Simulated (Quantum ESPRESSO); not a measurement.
# How the functional moves the magnetism of MnS (Browneite)

How much do the magnetic results of MnS (Browneite) hang on the functional?

Main program and level: Quantum ESPRESSO 7.5; LDA with U = 4 eV on Mn d (ortho-atomic projectors); plane waves with GBRV 1.5 LDA potentials, no spin-orbit coupling (settings of the first rung).

### Step 1. The starting structure

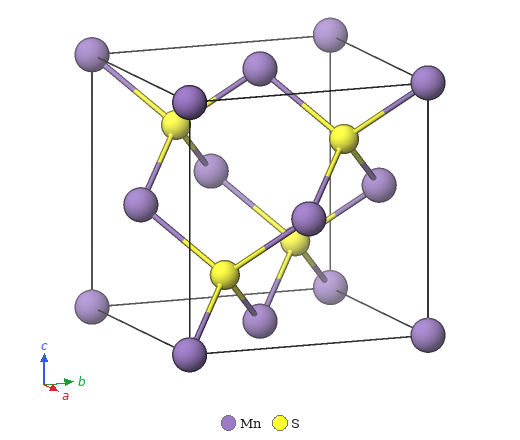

The starting structure, seen slightly off an axis (manganese light purple, sulfur yellow). This picture shows the conventional cell, with its axes. Bonds to atoms that aren't drawn are left out. Some periodic images of atoms are drawn too.

The cell comes from the Crystallography Open Database.

### Step 2. Rung 1, start ferro +

The input, pw.in:

```
&CONTROL
  calculation = 'scf'
  prefix = 'pwscf'
  outdir = './tmp'
  pseudo_dir = './pseudo'
  disk_io = 'nowf'
/
&SYSTEM
  ibrav = 0
  nat = 2
  ntyp = 2
  ecutwfc = 40
  ecutrho = 280
  nbnd = 19
  occupations = 'smearing'
  smearing = 'fd'
  degauss = 0.00367493
  nspin = 2
  starting_magnetization(1) = 0.3
  starting_magnetization(2) = 0
/
&ELECTRONS
  conv_thr = 4d-09
  electron_maxstep = 150
  mixing_beta = 0.3
/
ATOMIC_SPECIES
Mn     54.9380 mn_lda_v1.5.uspp.F.UPF
S      32.0600 s_lda_v1.4.uspp.F.UPF
CELL_PARAMETERS angstrom
   0.0000000000    2.8000000000    2.8000000000
   2.8000000000    0.0000000000    2.8000000000
   2.8000000000    2.8000000000    0.0000000000
ATOMIC_POSITIONS crystal
Mn      0.0000000000    0.0000000000    0.0000000000
S       0.2500000000    0.2500000000    0.2500000000
K_POINTS automatic
6 6 6 0 0 0
HUBBARD {ortho-atomic}
U Mn-3d 4.0000
```

Launch:

```bash
$ OMP_NUM_THREADS=1 mpirun -n 2 pw.x -nk 2 -in pw.in > pw.out
```

Output:

```text
Program PWSCF v.7.5 starts

     Message from routine setup:
     using ibrav=0 with symmetry is DISCOURAGED, use correct ibrav instead

     K-points division:     npool     =       2
     Subspace diagonalization in iterative solution of the eigenvalue problem:

     bravais-lattice index     =            0
     lattice parameter (alat)  =       7.4829  a.u.
     unit-cell volume          =     296.2789 (a.u.)^3
     number of atoms/cell      =            2
     number of atomic types    =            2
     number of electrons       =        21.00
     number of Kohn-Sham states=           19
     kinetic-energy cutoff     =      40.0000  Ry
     charge density cutoff     =     280.0000  Ry
     scf convergence threshold =      4.0E-09
     mixing beta               =       0.3000
     number of iterations used =            8  plain     mixing
     Exchange-correlation=  SLA  PZ   NOGX NOGC
                           (   1   1   0   0   0   0   0)
     Hubbard projectors: ortho-atomic
     Hubbard parameters of DFT+U (Dudarev formulation) in eV:
     U(Mn-3d) =  4.0000

     Internal variables: lda_plus_u =T, lda_plus_u_kind = 0

     Internal variables: orbital_resolved =F, hub_pot_fix =F, apply_U = F

     celldm(1)=   7.482934  celldm(2)=   0.000000  celldm(3)=   0.000000
     celldm(4)=   0.000000  celldm(5)=   0.000000  celldm(6)=   0.000000

     crystal axes: (cart. coord. in units of alat)
               a(1) = (   0.000000   0.707107   0.707107 )
               a(2) = (   0.707107   0.000000   0.707107 )
               a(3) = (   0.707107   0.707107   0.000000 )

     reciprocal axes: (cart. coord. in units 2 pi/alat)
               b(1) = ( -0.707107  0.707107  0.707107 )
               b(2) = (  0.707107 -0.707107  0.707107 )
               b(3) = (  0.707107  0.707107 -0.707107 )

     PseudoPot. # 1 for Mn read from file:
     mn_lda_v1.5.uspp.F.UPF
     Pseudo is Ultrasoft + core correction, Zval = 15.0

     PseudoPot. # 2 for S  read from file:
     s_lda_v1.4.uspp.F.UPF
     Pseudo is Ultrasoft + core correction, Zval =  6.0

     atomic species   valence    mass     pseudopotential
     Mn               15.00    54.93800     Mn( 1.00)
     S                 6.00    32.06000     S ( 1.00)

     Starting magnetic structure
     atomic species   magnetization
     Mn              0.300
     S               0.000

     24 Sym. Ops. (no inversion) found

   Cartesian axes

     site n.     atom                  positions (alat units)
         1        Mn     tau(   1) = (   0.0000000   0.0000000   0.0000000  )
         2        S      tau(   2) = (   0.3535534   0.3535534   0.3535534  )

     number of k points=    16  Fermi-Dirac smearing, width (Ry)=  0.0037
                       cart. coord. in units 2pi/alat
        k(    1) = (   0.0000000   0.0000000   0.0000000), wk =   0.0046296
        k(    2) = (   0.1178511   0.1178511  -0.1178511), wk =   0.0370370
        k(    3) = (   0.2357023   0.2357023  -0.2357023), wk =   0.0370370
        k(    4) = (  -0.3535534  -0.3535534   0.3535534), wk =   0.0185185
        k(    5) = (   0.2357023   0.0000000  -0.0000000), wk =   0.0277778
        [... 11 further k-points ...]

     Dense  grid:    23409 G-vectors     FFT dimensions: (  40,  40,  40)

     Smooth grid:    10081 G-vectors     FFT dimensions: (  32,  32,  32)

     Check: negative core charge=   -0.000033
     Generating pointlists ...
     new r_m :   0.2526 (alat units)  1.8902 (a.u.) for type    1
     new r_m :   0.2526 (alat units)  1.8902 (a.u.) for type    2

     Initial potential from superposition of free atoms

     starting charge      20.4999, renormalised to      21.0000

     STARTING HUBBARD OCCUPATIONS:

     =================== HUBBARD OCCUPATIONS ===================
     ------------------------ ATOM    1 ------------------------
     Tr[ns(  1)] (up, down, total) =   5.00000  0.00000  5.00000
     Atomic magnetic moment for atom   1 =   5.00000
     [... lines left out ...]
     Number of occupied Hubbard levels =    5.0000

     Atomic wfc used for Hubbard projectors are orthogonalized

     Starting wfcs are   17 randomized atomic wfcs +    2 random wfcs

     Self-consistent Calculation

     iteration #  1     ecut=    40.00 Ry     beta= 0.30
     Davidson diagonalization with overlap
     ethr =  1.00E-02,  avg # of iterations =  6.1

     =================== HUBBARD OCCUPATIONS ===================
     ------------------------ ATOM    1 ------------------------
     Tr[ns(  1)] (up, down, total) =   4.82873  0.14817  4.97691
     Atomic magnetic moment for atom   1 =   4.68056
     [... lines left out ...]
     Number of occupied Hubbard levels =    4.9769

     total energy              =    -235.14658228 Ry
     estimated scf accuracy    <       0.51098871 Ry

     total magnetization       =     5.00 Bohr mag/cell
     absolute magnetization    =     5.00 Bohr mag/cell

     iteration #  2     ecut=    40.00 Ry     beta= 0.30
     Davidson diagonalization with overlap
     ethr =  2.43E-03,  avg # of iterations =  1.6

     total energy              =    -235.23563132 Ry
     estimated scf accuracy    <       0.02242987 Ry

     total magnetization       =     5.00 Bohr mag/cell
     absolute magnetization    =     5.00 Bohr mag/cell

     [... further iterations left out ...]

     iteration #  9     ecut=    40.00 Ry     beta= 0.30
     Davidson diagonalization with overlap
     ethr =  3.98E-10,  avg # of iterations =  4.4

     negative rho (up, down):  0.000E+00 4.604E-04

     total energy              =    -235.24094599 Ry
     estimated scf accuracy    <       0.00000003 Ry

     total magnetization       =     5.00 Bohr mag/cell
     absolute magnetization    =     5.00 Bohr mag/cell

     iteration # 10     ecut=    40.00 Ry     beta= 0.30
     Davidson diagonalization with overlap
     ethr =  1.58E-10,  avg # of iterations =  1.6

     negative rho (up, down):  0.000E+00 4.602E-04

     Magnetic moment per site  (integrated on atomic sphere of radius R)
     atom   1 (R=0.253)  charge= 12.9167  magn=  4.3324
     atom   2 (R=0.253)  charge=  4.2231  magn=  0.0719

     End of self-consistent calculation

     =================== HUBBARD OCCUPATIONS ===================
     ------------------------ ATOM    1 ------------------------
     Tr[ns(  1)] (up, down, total) =   4.95478  0.28015  5.23494
     Atomic magnetic moment for atom   1 =   4.67463
     [... lines left out ...]
     Number of occupied Hubbard levels =    5.2349

     [... lines left out ...]
     the Fermi energy is     7.3645 ev

!    total energy              =    -235.24094600 Ry
     estimated scf accuracy    <          3.5E-09 Ry
     smearing contrib. (-TS)   =      -0.00000011 Ry
     internal energy E=F+TS    =    -235.24094589 Ry

     The total energy is F=E-TS. E is the sum of the following terms:
     one-electron contribution =    -158.03311091 Ry
     hartree contribution      =      84.23518001 Ry
     xc contribution           =     -34.76917861 Ry
     ewald contribution        =    -126.71880431 Ry
     Hubbard energy            =       0.04496793 Ry

     total magnetization       =     5.00 Bohr mag/cell
     absolute magnetization    =     5.00 Bohr mag/cell

     convergence has been achieved in  10 iterations

=------------------------------------------------------------------------------=
   JOB DONE.
=------------------------------------------------------------------------------=
```

Elapsed: 8.7 s, on 2 MPI ranks of Intel Xeon 6975P-C (Granite Rapids), shared host; peak memory 0.22 GiB; 17 s of CPU time.

Spin moment in the atom's sphere by atom:

```
atom  spin moment in the atom's sphere (μB)
 Mn1                                   4.33
  S2                                   0.07
```

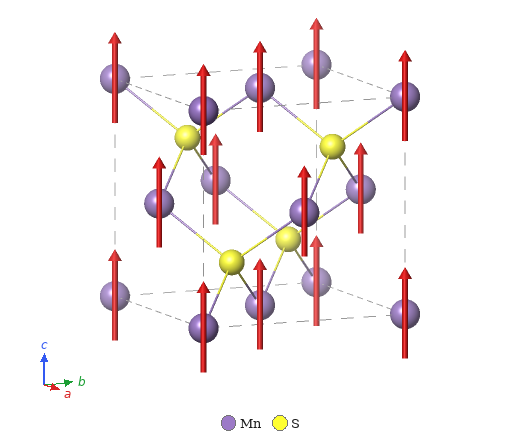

Spin moment in the atom's sphere as arrows, the longest 4.33 μB. Up and down stand for the sign. Arrows give size and sign along the axis of quantisation, drawn up and down the page. Bonds to atoms that aren't drawn are left out. Some periodic images of atoms are drawn too.

Read from the output:

* magnetization: 5 μB
* final state: ferromagnetic

### Step 3. Rung 1, start antiferro q=(0,1/2,1/2) +-

The wavevector q is in fractions of the reciprocal vectors of the crystal's primitive cell, as the cells of these inputs are built from it; moments change sign between cells as cos(2π q·R).

The input, pw.in:

```
&CONTROL
  calculation = 'scf'
  prefix = 'pwscf'
  outdir = './tmp'
  pseudo_dir = './pseudo'
  disk_io = 'nowf'
/
&SYSTEM
  ibrav = 0
  nat = 4
  ntyp = 3
  ecutwfc = 40
  ecutrho = 280
  nbnd = 30
  occupations = 'smearing'
  smearing = 'fd'
  degauss = 0.00367493
  nspin = 2
  starting_magnetization(1) = 0.3
  starting_magnetization(2) = -0.3
  starting_magnetization(3) = 0
/
&ELECTRONS
  conv_thr = 8d-09
  electron_maxstep = 150
  mixing_beta = 0.3
/
ATOMIC_SPECIES
Mn1    54.9380 mn_lda_v1.5.uspp.F.UPF
Mn2    54.9380 mn_lda_v1.5.uspp.F.UPF
S      32.0600 s_lda_v1.4.uspp.F.UPF
CELL_PARAMETERS angstrom
   0.0000000000    2.8000000000    2.8000000000
   5.6000000000    0.0000000000    5.6000000000
   5.6000000000    2.8000000000    2.8000000000
ATOMIC_POSITIONS crystal
Mn1     0.0000000000    0.0000000000    0.0000000000
Mn2     0.0000000000    0.5000000000    0.0000000000
S       0.2500000000    0.0000000000    0.2500000000
S       0.2500000000    0.5000000000    0.2500000000
K_POINTS automatic
6 3 6 0 0 0
HUBBARD {ortho-atomic}
U Mn1-3d 4.0000
U Mn2-3d 4.0000
```

Output:

```text
     [... lines left out ...]
Program PWSCF v.7.5 starts
     [... lines left out ...]
     number of atoms/cell      =            4
     [... lines left out ...]
     number of electrons       =        42.00
     number of Kohn-Sham states=           30
     kinetic-energy cutoff     =      40.0000  Ry
     charge density cutoff     =     280.0000  Ry
     scf convergence threshold =      8.0E-09
     [... lines left out ...]
      8 Sym. Ops. (no inversion) found
     [... lines left out ...]
     number of k points=    20  Fermi-Dirac smearing, width (Ry)=  0.0037
     [... lines left out ...]
     iteration # 13     ecut=    40.00 Ry     beta= 0.30
     [... lines left out ...]
     Magnetic moment per site  (integrated on atomic sphere of radius R)
     atom   1 (R=0.253)  charge= 12.9234  magn=  4.2513
     atom   2 (R=0.253)  charge= 12.9234  magn= -4.2513
     atom   3 (R=0.253)  charge=  4.2133  magn= -0.0000
     atom   4 (R=0.253)  charge=  4.2133  magn=  0.0000
     [... lines left out ...]
     Tr[ns(  1)] (up, down, total) =   4.94169  0.33369  5.27538
     [... lines left out ...]
     Tr[ns(  2)] (up, down, total) =   0.33369  4.94169  5.27538
     [... lines left out ...]
     the Fermi energy is     7.0923 ev
!    total energy              =    -470.49855844 Ry
     estimated scf accuracy    <          3.2E-09 Ry
     smearing contrib. (-TS)   =      -0.00000000 Ry
     [... lines left out ...]
     total magnetization       =    -0.00 Bohr mag/cell
     absolute magnetization    =     9.53 Bohr mag/cell
     convergence has been achieved in  13 iterations
```

The job ended after 65 s (2 MPI ranks; peak memory 0.35 GiB; 2.2 min of CPU time).

Spin moment in the atom's sphere by atom:

```csv
atom,spin moment in the atom's sphere (μB)
Mn1,4.25
Mn2,-4.25
S3,0.00
S4,0.00
```

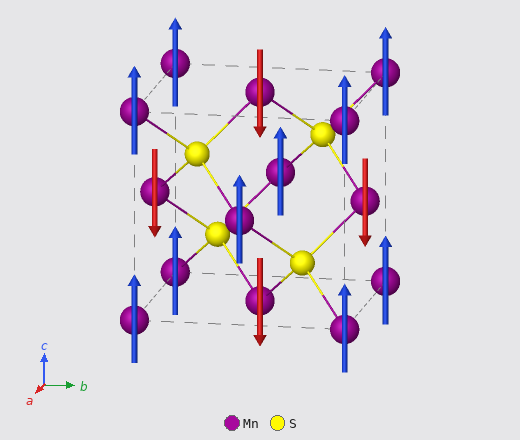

Spin moment in the atom's sphere as arrows, the longest 4.25 μB. Up and down stand for the sign. Arrows give size and sign along the axis of quantisation, drawn up and down the page. The two directions have two colours. Bonds to atoms that aren't drawn are left out. Some periodic images of atoms are drawn too.

This step gave:

| Property | Result |
| --- | --- |
| magnetization | 0 μB |
| final state | antiferromagnetic |

### Step 4. Rung 2, start ferro +

The input, pw.in:

```
&CONTROL
  calculation = 'scf'
  prefix = 'pwscf'
  outdir = './tmp'
  pseudo_dir = './pseudo'
  disk_io = 'nowf'
/
&SYSTEM
  ibrav = 0
  nat = 2
  ntyp = 2
  ecutwfc = 40
  ecutrho = 280
  nbnd = 19
  occupations = 'smearing'
  smearing = 'fd'
  degauss = 0.00367493
  nspin = 2
  starting_magnetization(1) = 0.3
  starting_magnetization(2) = 0
/
&ELECTRONS
  conv_thr = 4d-09
  electron_maxstep = 150
  mixing_beta = 0.3
/
ATOMIC_SPECIES
Mn     54.9380 mn_pbesol_v1.5.uspp.F.UPF
S      32.0600 s_pbesol_v1.4.uspp.F.UPF
CELL_PARAMETERS angstrom
   0.0000000000    2.8000000000    2.8000000000
   2.8000000000    0.0000000000    2.8000000000
   2.8000000000    2.8000000000    0.0000000000
ATOMIC_POSITIONS crystal
Mn      0.0000000000    0.0000000000    0.0000000000
S       0.2500000000    0.2500000000    0.2500000000
K_POINTS automatic
6 6 6 0 0 0
HUBBARD {ortho-atomic}
U Mn-3d 4.0000
```

Output:

```text
     [... lines left out ...]
Program PWSCF v.7.5 starts
     [... lines left out ...]
     number of atoms/cell      =            2
     [... lines left out ...]
     number of electrons       =        21.00
     number of Kohn-Sham states=           19
     kinetic-energy cutoff     =      40.0000  Ry
     charge density cutoff     =     280.0000  Ry
     scf convergence threshold =      4.0E-09
     [... lines left out ...]
     24 Sym. Ops. (no inversion) found
     [... lines left out ...]
     number of k points=    16  Fermi-Dirac smearing, width (Ry)=  0.0037
     [... lines left out ...]
     iteration # 11     ecut=    40.00 Ry     beta= 0.30
     [... lines left out ...]
     Magnetic moment per site  (integrated on atomic sphere of radius R)
     atom   1 (R=0.253)  charge= 12.9036  magn=  4.3556
     atom   2 (R=0.253)  charge=  4.2303  magn=  0.0455
     [... lines left out ...]
     Tr[ns(  1)] (up, down, total) =   4.95574  0.26355  5.21929
     [... lines left out ...]
     the Fermi energy is     7.6490 ev
!    total energy              =    -235.08950341 Ry
     estimated scf accuracy    <          2.4E-10 Ry
     smearing contrib. (-TS)   =      -0.00000001 Ry
     [... lines left out ...]
     total magnetization       =     5.00 Bohr mag/cell
     absolute magnetization    =     5.00 Bohr mag/cell
     convergence has been achieved in  11 iterations
```

It took 9.4 s on 2 MPI ranks; peak memory 0.22 GiB.

Numbers from this step:

| Property | Result |
| --- | --- |
| magnetization | 5 μB |
| final state | ferromagnetic |
| largest moment | 4.356 μB |

### Step 5. Rung 2, start antiferro q=(0,1/2,1/2) +-

The input, pw.in:

```
&CONTROL
  calculation = 'scf'
  prefix = 'pwscf'
  outdir = './tmp'
  pseudo_dir = './pseudo'
  disk_io = 'nowf'
/
&SYSTEM
  ibrav = 0
  nat = 4
  ntyp = 3
  ecutwfc = 40
  ecutrho = 280
  nbnd = 30
  occupations = 'smearing'
  smearing = 'fd'
  degauss = 0.00367493
  nspin = 2
  starting_magnetization(1) = 0.3
  starting_magnetization(2) = -0.3
  starting_magnetization(3) = 0
/
&ELECTRONS
  conv_thr = 8d-09
  electron_maxstep = 150
  mixing_beta = 0.3
/
ATOMIC_SPECIES
Mn1    54.9380 mn_pbesol_v1.5.uspp.F.UPF
Mn2    54.9380 mn_pbesol_v1.5.uspp.F.UPF
S      32.0600 s_pbesol_v1.4.uspp.F.UPF
CELL_PARAMETERS angstrom
   0.0000000000    2.8000000000    2.8000000000
   5.6000000000    0.0000000000    5.6000000000
   5.6000000000    2.8000000000    2.8000000000
ATOMIC_POSITIONS crystal
Mn1     0.0000000000    0.0000000000    0.0000000000
Mn2     0.0000000000    0.5000000000    0.0000000000
S       0.2500000000    0.0000000000    0.2500000000
S       0.2500000000    0.5000000000    0.2500000000
K_POINTS automatic
6 3 6 0 0 0
HUBBARD {ortho-atomic}
U Mn1-3d 4.0000
U Mn2-3d 4.0000
```

Output:

```text
     [... lines left out ...]
Program PWSCF v.7.5 starts
     [... lines left out ...]
     number of atoms/cell      =            4
     [... lines left out ...]
     number of electrons       =        42.00
     number of Kohn-Sham states=           30
     kinetic-energy cutoff     =      40.0000  Ry
     charge density cutoff     =     280.0000  Ry
     scf convergence threshold =      8.0E-09
     [... lines left out ...]
      8 Sym. Ops. (no inversion) found
     [... lines left out ...]
     number of k points=    20  Fermi-Dirac smearing, width (Ry)=  0.0037
     [... lines left out ...]
     iteration # 14     ecut=    40.00 Ry     beta= 0.30
     [... lines left out ...]
     Magnetic moment per site  (integrated on atomic sphere of radius R)
     atom   1 (R=0.253)  charge= 12.9090  magn=  4.2839
     atom   2 (R=0.253)  charge= 12.9090  magn= -4.2839
     atom   3 (R=0.253)  charge=  4.2217  magn= -0.0000
     atom   4 (R=0.253)  charge=  4.2217  magn=  0.0000
     [... lines left out ...]
     Tr[ns(  1)] (up, down, total) =   4.94498  0.31043  5.25541
     [... lines left out ...]
     Tr[ns(  2)] (up, down, total) =   0.31043  4.94498  5.25542
     [... lines left out ...]
     the Fermi energy is     7.3585 ev
!    total energy              =    -470.19375200 Ry
     estimated scf accuracy    <          3.0E-09 Ry
     smearing contrib. (-TS)   =      -0.00000000 Ry
     [... lines left out ...]
     total magnetization       =    -0.00 Bohr mag/cell
     absolute magnetization    =     9.65 Bohr mag/cell
     convergence has been achieved in  14 iterations
```

Run time: 74 s. Hardware: 2 MPI ranks; peak memory 0.4 GiB; 2.5 min of CPU time.

This step gave:

```yaml
magnetization: 0 μB
final_state: antiferromagnetic
largest_moment: 4.284 μB
```

### Step 6. Rung 3, start ferro +

The input, pw.in:

```
&CONTROL
  calculation = 'scf'
  prefix = 'pwscf'
  outdir = './tmp'
  pseudo_dir = './pseudo'
  disk_io = 'nowf'
/
&SYSTEM
  ibrav = 0
  nat = 2
  ntyp = 2
  ecutwfc = 40
  ecutrho = 280
  nbnd = 19
  occupations = 'smearing'
  smearing = 'fd'
  degauss = 0.00367493
  nspin = 2
  starting_magnetization(1) = 0.3
  starting_magnetization(2) = 0
/
&ELECTRONS
  conv_thr = 4d-09
  electron_maxstep = 150
  mixing_beta = 0.3
/
ATOMIC_SPECIES
Mn     54.9380 mn_pbe_v1.5.uspp.F.UPF
S      32.0600 s_pbe_v1.4.uspp.F.UPF
CELL_PARAMETERS angstrom
   0.0000000000    2.8000000000    2.8000000000
   2.8000000000    0.0000000000    2.8000000000
   2.8000000000    2.8000000000    0.0000000000
ATOMIC_POSITIONS crystal
Mn      0.0000000000    0.0000000000    0.0000000000
S       0.2500000000    0.2500000000    0.2500000000
K_POINTS automatic
6 6 6 0 0 0
HUBBARD {ortho-atomic}
U Mn-3d 4.0000
```

Output:

```text
     [... lines left out ...]
Program PWSCF v.7.5 starts
     [... lines left out ...]
     number of atoms/cell      =            2
     [... lines left out ...]
     number of electrons       =        21.00
     number of Kohn-Sham states=           19
     kinetic-energy cutoff     =      40.0000  Ry
     charge density cutoff     =     280.0000  Ry
     scf convergence threshold =      4.0E-09
     [... lines left out ...]
     24 Sym. Ops. (no inversion) found
     [... lines left out ...]
     number of k points=    16  Fermi-Dirac smearing, width (Ry)=  0.0037
     [... lines left out ...]
     iteration # 10     ecut=    40.00 Ry     beta= 0.30
     [... lines left out ...]
     Magnetic moment per site  (integrated on atomic sphere of radius R)
     atom   1 (R=0.253)  charge= 12.9057  magn=  4.3638
     atom   2 (R=0.253)  charge=  4.2537  magn=  0.0492
     [... lines left out ...]
     Tr[ns(  1)] (up, down, total) =   4.95760  0.26091  5.21851
     [... lines left out ...]
     the Fermi energy is     7.8027 ev
!    total energy              =    -235.32780890 Ry
     estimated scf accuracy    <          1.6E-09 Ry
     smearing contrib. (-TS)   =      -0.00000000 Ry
     [... lines left out ...]
     total magnetization       =     5.00 Bohr mag/cell
     absolute magnetization    =     5.00 Bohr mag/cell
     convergence has been achieved in  10 iterations
```

It took 9.6 s on 2 MPI ranks; peak memory 0.22 GiB.

Read from the output:

```
magnetization  : 5 μB
final state    : ferromagnetic
largest moment : 4.364 μB
```

(Continued in part 2 of 3.)

[Logs and program files are shortened in this print: banners, set-up blocks, solver, clock and traceback lines can be left out without a mark of their own.]

[Logs are printed without paths, hosts, clocks, repeated set-up lines and the standing remarks that a program may print on its own settings, such as how far it seeks lower states.]

[Hosts, paths, dates, database ids (printed as entryN), source tags and the programs' standing remarks are cut or masked in the printed files.]

[Where a cell is said to come from a database of computed structures, the database is the Materials Project.]
